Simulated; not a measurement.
# Relaxation around Zn on the S site in Al₂ZnS₄

Zn on the S site in Al₂ZnS₄, a crystal with space group Fd3̄m: charge state −1, in a supercell of 56 atoms whose total spin moment was set to 1 μB. The atoms were relaxed with PBEsol.

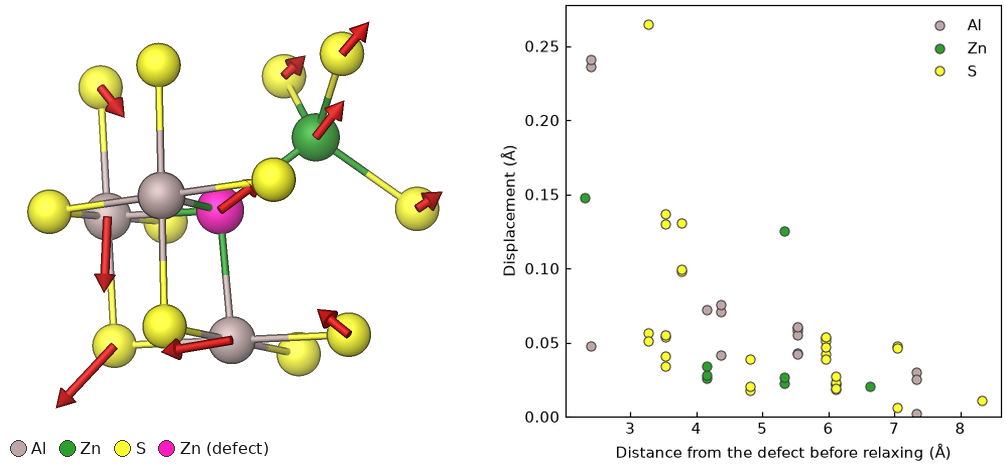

Left: the surroundings of the defect before relaxing, with arrows 6 times as long as the displacements. Right: how far each other atom moves.

The nearest neighbours of the Zn atom are one Zn and three Al. Some of them move toward it and others away: Zn from 2.32 Å to 2.27 Å; Al from 2.41 Å to 2.53–2.55 Å. Most of their motion is sideways: the closest two of them approach each other from 3.53 to 3.22 Å. Zn itself leaves the site's centre by 0.17 Å. The largest displacement of another atom is 0.26 Å; beyond 5.0 Å, half the shortest distance between a defect and its periodic image, no atom moves by more than 0.13 Å.

Run time: 2.6 min on 4 threads of Arm Neoverse V2, shared host (relaxation of atoms, PBEsol, spin-polarised, Al16Zn9S31, 56 atoms, charge -1, k-mesh 1×1×1, cutoff 420 eV).
